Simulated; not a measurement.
**Geometry relaxation of W8HC8Cl (part 3 of 3)**

W8HC8Cl (slab, 18 atoms in the cell); DFT LDA, scalar-relativistic, plane waves, PAW, PAW set soft_1, no spin polarisation; cutoff 420 eV, 3×3×1 k-mesh, Gaussian smearing of 0.05 eV. The structure derives from an entry of the Crystallography Open Database. The input holds or restrains some coordinates. It belongs to a series of runs on one base structure; here: end point B relaxed.

Geometry of the input (Å; fractional positions):
```
5.7868  0.0000  0.0000
-2.8934  5.0115  0.0000
0.0000  0.0000  16.2473
W  0.0000  0.0000  0.0615
C  0.3333  0.1667  0.1487
W  0.0000  0.0000  0.2358
C  0.3333  0.1667  0.3230
W  -0.0000  0.5000  0.0615
C  0.3333  0.6667  0.1487
W  -0.0000  0.5000  0.2358
C  0.3333  0.6667  0.3230
W  0.5000  0.0000  0.0615
C  0.8333  0.1667  0.1487
W  0.5000  0.0000  0.2358
C  0.8333  0.1667  0.3230
W  0.5000  0.5000  0.0615
C  0.8333  0.6667  0.1487
W  0.5000  0.5000  0.2358
C  0.8333  0.6667  0.3230
Cl 0.3333  0.9167  0.3944
H  0.1667  1.3333  0.3039
```

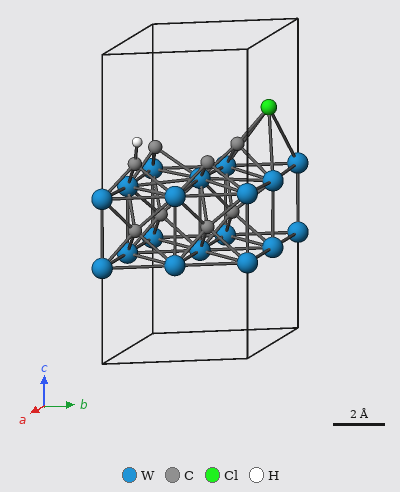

Fig. 1: The geometry at step 11 of the log (ball-and-stick view of the cell of the calculation, with the vacuum cut short, seen slightly off an axis).

Trajectory as extended XYZ, continued
```
18
Lattice="5.7868 0.0000 0.0000 -2.8934 5.0115 0.0000 0.0000 0.0000 16.2473" Properties=species:S:1:pos:R:3:forces:R:3 step=3 energy=-84033.50874
W     0.0000    0.0000    1.0000    0.2256   0.0054  -0.3998
C     1.4516    0.8491    2.3024   -0.1161   0.0071   0.2305
W     0.0108   -0.0137    3.7795   -0.2211  -0.0343  -0.0931
C     1.4877    0.6927    5.0665    0.1926   0.1167  -0.2331
W    -1.4467    2.5058    1.0000    0.1175   0.1927  -0.3998
C     0.0145    3.3383    2.3024   -0.0519  -0.1041   0.2305
W    -1.4531    2.5220    3.7795   -0.1402  -0.1743  -0.0931
C    -0.1030    3.4478    5.0665    0.1974   0.1085  -0.2331
W     2.8934    0.0000    1.0000    0.0265   0.0153  -0.9051
C     4.3535    0.8430    2.2648    0.1394   0.0805  -0.1314
W     2.9126    0.0111    3.6838   -0.1224  -0.0707   0.3435
C     4.3069    0.8161    4.8570    0.3409   0.1968   0.4693
W     1.4467    2.5058    1.0000   -0.1215  -0.0701   0.2758
C     2.8701    3.3276    2.3075    0.1441   0.0832   0.1061
W     1.4529    2.5094    3.8530    0.0912   0.0526  -0.0567
C     2.9039    3.3471    4.8951   -0.1214  -0.0701   0.5062
Cl   -0.7268    4.5919    6.3809   -0.1172  -0.0677   0.3540
H    -2.9596    6.6438    5.0579   -0.4637  -0.2677   0.0274
18
Lattice="5.7868 0.0000 0.0000 -2.8934 5.0115 0.0000 0.0000 0.0000 16.2473" Properties=species:S:1:pos:R:3:forces:R:3 step=4 energy=-84033.61050
W     0.0000    0.0000    1.0000    0.2058  -0.0253  -0.0962
C     1.4421    0.8461    2.3185   -0.0270   0.0119   0.0513
W    -0.0115   -0.0256    3.8010    0.1478   0.0638  -0.2847
C     1.4809    0.6828    5.0739    0.1082   0.0433  -0.1523
W    -1.4467    2.5058    1.0000    0.0810   0.1909  -0.0962
C     0.0071    3.3316    2.3185   -0.0032  -0.0294   0.0513
W    -1.4747    2.5086    3.8010    0.1292   0.0961  -0.2847
C    -0.1149    3.4469    5.0739    0.0916   0.0721  -0.1523
W     2.8934    0.0000    1.0000   -0.0714  -0.0412  -0.5169
C     4.3536    0.8430    2.2660    0.0035   0.0020  -0.0779
W     2.9075    0.0082    3.7042   -0.0756  -0.0437   0.0420
C     4.2954    0.8095    4.8968    0.5724   0.3305   0.4857
W     1.4467    2.5058    1.0000   -0.1836  -0.1060   0.5749
C     2.8711    3.3282    2.3166    0.0226   0.0130   0.0290
W     1.4473    2.5061    3.8703   -0.1538  -0.0888  -0.0710
C     2.8864    3.3369    4.9350   -0.0531  -0.0307   0.2060
Cl   -0.7683    4.5679    6.4009    0.0309   0.0178   0.2820
H    -3.0384    6.5983    5.1056   -0.8243  -0.4759   0.0096
18
Lattice="5.7868 0.0000 0.0000 -2.8934 5.0115 0.0000 0.0000 0.0000 16.2473" Properties=species:S:1:pos:R:3:forces:R:3 step=6 energy=-84034.25706
W     0.0000    0.0000    1.0000    0.2787  -0.0821  -0.0316
C     1.4405    0.8447    2.3322    0.0793  -0.0068  -0.1081
W    -0.0131   -0.0338    3.8046    0.4350  -0.0175  -0.2701
C     1.5000    0.6678    5.0679    0.1141  -0.0985  -0.2348
W    -1.4467    2.5058    1.0000    0.0682   0.2824  -0.0316
C     0.0051    3.3310    2.3322    0.0338   0.0720  -0.1081
W    -1.4825    2.5113    3.8046    0.2023   0.3855  -0.2701
C    -0.1184    3.4709    5.0679   -0.0283   0.1481  -0.2348
W     2.8934    0.0000    1.0000   -0.1279  -0.0738  -0.1971
C     4.3593    0.8464    2.2532   -0.0863  -0.0498   0.1824
W     2.9307    0.0215    3.7268    0.1325   0.0765  -0.2737
C     4.3340    0.8318    4.9627   -0.4939  -0.2851  -0.1530
W     1.4467    2.5058    1.0000   -0.2486  -0.1435   0.7694
C     2.8731    3.3293    2.3193    0.0119   0.0069  -0.0694
W     1.4338    2.4983    3.8870   -0.0425  -0.0245   0.3269
C     2.8698    3.3274    4.9697   -0.0161  -0.0093  -0.4589
Cl   -0.7966    4.5516    6.4373    0.1356   0.0783  -0.0088
H    -3.3660    6.4092    5.1993   -0.4495  -0.2595   1.1676
18
Lattice="5.7868 0.0000 0.0000 -2.8934 5.0115 0.0000 0.0000 0.0000 16.2473" Properties=species:S:1:pos:R:3:forces:R:3 step=8 energy=-84034.72993
W     0.0000    0.0000    1.0000    0.2917  -0.0952  -0.3113
C     1.4466    0.8503    2.3160   -0.0134   0.0456  -0.0139
W     0.0035   -0.0152    3.7879   -0.1274   0.0621   0.0357
C     1.5236    0.6567    5.0361   -0.0718   0.0674  -0.0107
W    -1.4467    2.5058    1.0000    0.0634   0.3002  -0.3113
C     0.0129    3.3334    2.3160    0.0328  -0.0344  -0.0139
W    -1.4581    2.5164    3.7879   -0.0099  -0.1414   0.0357
C    -0.1162    3.4969    5.0361    0.0224  -0.0959  -0.0107
W     2.8934    0.0000    1.0000   -0.0817  -0.0472  -0.6591
C     4.3628    0.8483    2.2506    0.0481   0.0278   0.2087
W     2.9391    0.0264    3.6926    0.0059   0.0034  -0.0383
C     4.2970    0.8104    4.9506    1.1272   0.6508   0.3467
W     1.4467    2.5058    1.0000   -0.2033  -0.1174   0.5990
C     2.8781    3.3322    2.3096    0.0176   0.0101   0.0029
W     1.4293    2.4957    3.8947   -0.0048  -0.0028  -0.0706
C     2.8815    3.3341    4.9221    0.1113   0.0643  -0.0183
Cl   -0.7679    4.5682    6.4375    0.0524   0.0303  -0.0327
H    -3.5223    6.3189    5.5407   -1.2602  -0.7276   0.2607
18
Lattice="5.7868 0.0000 0.0000 -2.8934 5.0115 0.0000 0.0000 0.0000 16.2473" Properties=species:S:1:pos:R:3:forces:R:3 step=10 energy=-84035.14469
W     0.0000    0.0000    1.0000    0.2927  -0.0648  -0.2650
C     1.4504    0.8551    2.3171    0.0509   0.0696  -0.0517
W     0.0111   -0.0047    3.7812   -0.1567  -0.1189   0.2775
C     1.5264    0.6566    5.0264   -0.1143   0.0406   0.1063
W    -1.4467    2.5058    1.0000    0.0902   0.2859  -0.2650
C     0.0191    3.3343    2.3171    0.0857   0.0093  -0.0517
W    -1.4452    2.5178    3.7812   -0.1813  -0.0762   0.2775
C    -0.1149    3.4994    5.0264   -0.0220  -0.1193   0.1063
W     2.8934    0.0000    1.0000   -0.0492  -0.0284  -0.4991
C     4.3685    0.8517    2.2646    0.0814   0.0470   0.0309
W     2.9553    0.0358    3.6993   -0.1114  -0.0643  -0.1926
C     4.3275    0.8280    4.9656    0.5782   0.3338  -0.0442
W     1.4467    2.5058    1.0000   -0.2272  -0.1312   0.6412
C     2.8829    3.3350    2.3086   -0.1247  -0.0720  -0.0701
W     1.4328    2.4977    3.9015    0.0282   0.0163  -0.2637
C     2.8968    3.3430    4.9158    0.3571   0.2062  -0.0716
Cl   -0.7802    4.5611    6.4424    0.1544   0.0892  -0.0028
H    -3.7514    6.1867    5.8292   -0.7314  -0.4223   0.3365
18
Lattice="5.7868 0.0000 0.0000 -2.8934 5.0115 0.0000 0.0000 0.0000 16.2473" Properties=species:S:1:pos:R:3:forces:R:3 step=11 energy=-84035.32081
W     0.0000    0.0000    1.0000    0.2903  -0.0397  -0.2317
C     1.4524    0.8592    2.3159    0.0608   0.0093  -0.0131
W     0.0135   -0.0033    3.7832   -0.1112  -0.0516   0.1843
C     1.5255    0.6605    5.0271   -0.1711   0.1058   0.0867
W    -1.4467    2.5058    1.0000    0.1108   0.2713  -0.2317
C     0.0236    3.3340    2.3159    0.0384   0.0480  -0.0131
W    -1.4428    2.5191    3.7832   -0.1003  -0.0705   0.1843
C    -0.1119    3.4966    5.0271    0.0061  -0.2011   0.0867
W     2.8934    0.0000    1.0000    0.0005   0.0003  -0.5026
C     4.3730    0.8543    2.2697    0.0401   0.0231  -0.0453
W     2.9561    0.0362    3.6987   -0.0828  -0.0478  -0.1406
C     4.3476    0.8396    4.9616    0.6497   0.3751   0.6357
W     1.4467    2.5058    1.0000   -0.2592  -0.1497   0.5987
C     2.8799    3.3332    2.3056   -0.0873  -0.0504  -0.0176
W     1.4422    2.5031    3.8967   -0.0894  -0.0516  -0.1464
C     2.9162    3.3542    4.9161    0.3416   0.1972  -0.0882
Cl   -0.7626    4.5712    6.4473    0.1922   0.1110  -0.0924
H    -3.8810    6.1118    5.9541   -0.8295  -0.4789  -0.2522
18
Lattice="5.7868 0.0000 0.0000 -2.8934 5.0115 0.0000 0.0000 0.0000 16.2473" Properties=species:S:1:pos:R:3:forces:R:3 step=13 energy=-84035.66915
W     0.0000    0.0000    1.0000    0.2315  -0.0140  -0.1667
C     1.4562    0.8523    2.3165    0.0109  -0.0284  -0.0294
W     0.0111   -0.0084    3.7893   -0.0156   0.2036   0.1088
C     1.4711    0.7086    5.0317   -0.0572   0.1799   0.0721
W    -1.4467    2.5058    1.0000    0.1036   0.2075  -0.1667
C     0.0195    3.3407    2.3165   -0.0192   0.0236  -0.0294
W    -1.4484    2.5195    3.7893    0.1686  -0.1153   0.1088
C    -0.0975    3.4255    5.0317    0.1272  -0.1395   0.0721
W     2.8934    0.0000    1.0000    0.0183   0.0106  -0.1002
C     4.3687    0.8518    2.2680   -0.1761  -0.1017   0.0850
W     2.9469    0.0309    3.7305   -0.0761  -0.0440   0.0226
C     4.4046    0.8725    4.9934    0.0707   0.0408   1.1165
W     1.4467    2.5058    1.0000   -0.1894  -0.1093   0.5864
C     2.8735    3.3295    2.3101   -0.0438  -0.0253  -0.0954
W     1.4498    2.5075    3.8846    0.1347   0.0777   0.0067
C     2.9771    3.3893    4.9088   -0.2383  -0.1376   0.2050
Cl   -0.6413    4.6413    6.3938    0.1616   0.0933  -0.5044
H    -4.1811    5.9386    6.1286   -0.2085  -0.1204  -1.2834
18
Lattice="5.7868 0.0000 0.0000 -2.8934 5.0115 0.0000 0.0000 0.0000 16.2473" Properties=species:S:1:pos:R:3:forces:R:3 step=15 energy=-84035.74501
W     0.0000    0.0000    1.0000    0.1154  -0.0103  -0.1627
C     1.4511    0.8489    2.3084    0.0116  -0.0107   0.0195
W     0.0059   -0.0059    3.7913   -0.0034  -0.0703  -0.0118
C     1.4487    0.7462    5.0183    0.0330  -0.1029   0.1605
W    -1.4467    2.5058    1.0000    0.0488   0.1051  -0.1627
C     0.0140    3.3379    2.3084   -0.0034   0.0154   0.0195
W    -1.4489    2.5138    3.7913   -0.0626   0.0322  -0.0118
C    -0.0761    3.3873    5.0183   -0.0726   0.0800   0.1605
W     2.8934    0.0000    1.0000   -0.0252  -0.0146  -0.2318
C     4.3509    0.8415    2.2784   -0.0092  -0.0053   0.0081
W     2.9290    0.0205    3.7291    0.0255   0.0147   0.1212
C     4.3975    0.8684    4.9776    0.0238   0.0137   0.7680
W     1.4467    2.5058    1.0000   -0.1757  -0.1015   0.3840
C     2.8731    3.3293    2.3030    0.0090   0.0052  -0.0016
W     1.4576    2.5120    3.8675    0.0879   0.0507   0.0195
C     2.9622    3.3807    4.9204    0.0079   0.0046  -0.0470
Cl   -0.5756    4.6792    6.3197   -0.0489  -0.0282  -0.3661
H    -4.2490    5.8994    6.0910    0.0392   0.0226  -0.6648
18
Lattice="5.7868 0.0000 0.0000 -2.8934 5.0115 0.0000 0.0000 0.0000 16.2473" Properties=species:S:1:pos:R:3:forces:R:3 step=17 energy=-84035.76371
W     0.0000    0.0000    1.0000    0.1075   0.0049  -0.1546
C     1.4540    0.8479    2.3107    0.0158   0.0045   0.0225
W     0.0060   -0.0061    3.7875   -0.0257   0.0251   0.0408
C     1.4364    0.7516    5.0212    0.0806  -0.0704   0.1298
W    -1.4467    2.5058    1.0000    0.0579   0.0906  -0.1546
C     0.0146    3.3410    2.3107    0.0118   0.0114   0.0225
W    -1.4490    2.5140    3.7875    0.0089  -0.0348   0.0408
C    -0.0776    3.3739    5.0212   -0.0207   0.1050   0.1298
W     2.8934    0.0000    1.0000   -0.0156  -0.0090  -0.1213
C     4.3480    0.8398    2.2834   -0.0084  -0.0048  -0.0206
W     2.9305    0.0214    3.7432   -0.0011  -0.0006  -0.0458
C     4.4113    0.8764    4.9893   -0.0010  -0.0006  -0.0798
W     1.4467    2.5058    1.0000   -0.1677  -0.0968   0.3890
C     2.8749    3.3303    2.2996   -0.0033  -0.0019  -0.0036
W     1.4626    2.5150    3.8661   -0.0130  -0.0075  -0.0434
C     2.9628    3.3811    4.9157    0.0192   0.0111   0.0222
Cl   -0.5623    4.6869    6.2829   -0.0224  -0.0129  -0.2182
H    -4.2003    5.9275    6.0776   -0.0228  -0.0132   0.0453
18
Lattice="5.7868 0.0000 0.0000 -2.8934 5.0115 0.0000 0.0000 0.0000 16.2473" Properties=species:S:1:pos:R:3:forces:R:3 step=18 energy=-84035.76879
W     0.0000    0.0000    1.0000    0.1253   0.0044  -0.1200
C     1.4551    0.8491    2.3147   -0.0001   0.0044  -0.0348
W     0.0069   -0.0048    3.7896   -0.0007  -0.0064   0.0613
C     1.4399    0.7513    5.0323    0.0431  -0.0515  -0.0216
W    -1.4467    2.5058    1.0000    0.0665   0.1063  -0.1200
C     0.0162    3.3414    2.3147    0.0038  -0.0023  -0.0348
W    -1.4474    2.5142    3.7896   -0.0059   0.0026   0.0613
C    -0.0761    3.3771    5.0323   -0.0230   0.0631  -0.0216
W     2.8934    0.0000    1.0000   -0.0301  -0.0174  -0.1190
C     4.3481    0.8399    2.2817    0.0009   0.0005   0.0033
W     2.9311    0.0218    3.7406    0.0001   0.0001   0.0213
C     4.4120    0.8768    4.9883   -0.0032  -0.0019  -0.0064
W     1.4467    2.5058    1.0000   -0.1636  -0.0945   0.4148
C     2.8754    3.3306    2.3013   -0.0001  -0.0001  -0.0034
W     1.4640    2.5158    3.8639    0.0055   0.0032   0.0840
C     2.9666    3.3833    4.9200    0.0031   0.0018  -0.0875
Cl   -0.5591    4.6887    6.2604   -0.0150  -0.0086  -0.0671
H    -4.2048    5.9249    6.0785   -0.0072  -0.0041  -0.0086
18
Lattice="5.7868 0.0000 0.0000 -2.8934 5.0115 0.0000 0.0000 0.0000 16.2473" Properties=species:S:1:pos:R:3:forces:R:3 step=20 energy=-84035.76979
W     0.0000    0.0000    1.0000    0.1247  -0.0016  -0.1316
C     1.4545    0.8497    2.3126    0.0014  -0.0001  -0.0005
W     0.0070   -0.0047    3.7897   -0.0036   0.0026   0.0058
C     1.4445    0.7469    5.0311   -0.0011   0.0026   0.0016
W    -1.4467    2.5058    1.0000    0.0609   0.1088  -0.1316
C     0.0164    3.3405    2.3126    0.0007   0.0013  -0.0005
W    -1.4472    2.5142    3.7897    0.0004  -0.0044   0.0058
C    -0.0776    3.3833    5.0311    0.0017  -0.0023   0.0016
W     2.8934    0.0000    1.0000   -0.0266  -0.0153  -0.1583
C     4.3490    0.8404    2.2808   -0.0001   0.0000   0.0013
W     2.9322    0.0224    3.7370   -0.0051  -0.0030  -0.0083
C     4.4103    0.8758    4.9869    0.0084   0.0049   0.0123
W     1.4467    2.5058    1.0000   -0.1609  -0.0929   0.4093
C     2.8750    3.3304    2.3021   -0.0010  -0.0006  -0.0020
W     1.4627    2.5150    3.8664    0.0097   0.0056  -0.0001
C     2.9667    3.3833    4.9163   -0.0008  -0.0005   0.0007
Cl   -0.5614    4.6874    6.2545   -0.0099  -0.0057   0.0036
H    -4.2097    5.9221    6.0774    0.0011   0.0006  -0.0091
```

Key numbers

| quantity | value |
| --- | --- |
| outcome | converged under the restraints of the input |
| electrons treated | 152 |
| free energy | −84035.7698 eV |
| Fermi energy | 4.489 eV |
| final volume | 471.18 Å³ |
| largest force (length of the vector) at the end, held atoms and coordinates included | 0.449 eV/Å |
| hardware | 4 threads of Arm Neoverse V1, 24 GiB of memory available, shared host |
| wall time | 2 min (CPU time 6.7 min) |
| peak memory | 1.2 GiB |

Remarks

The program warns: the PAW datasets were made with another functional; the exchange-correlation potential is rough where the density is thin. Spin–orbit coupling is left out, which matters for W.
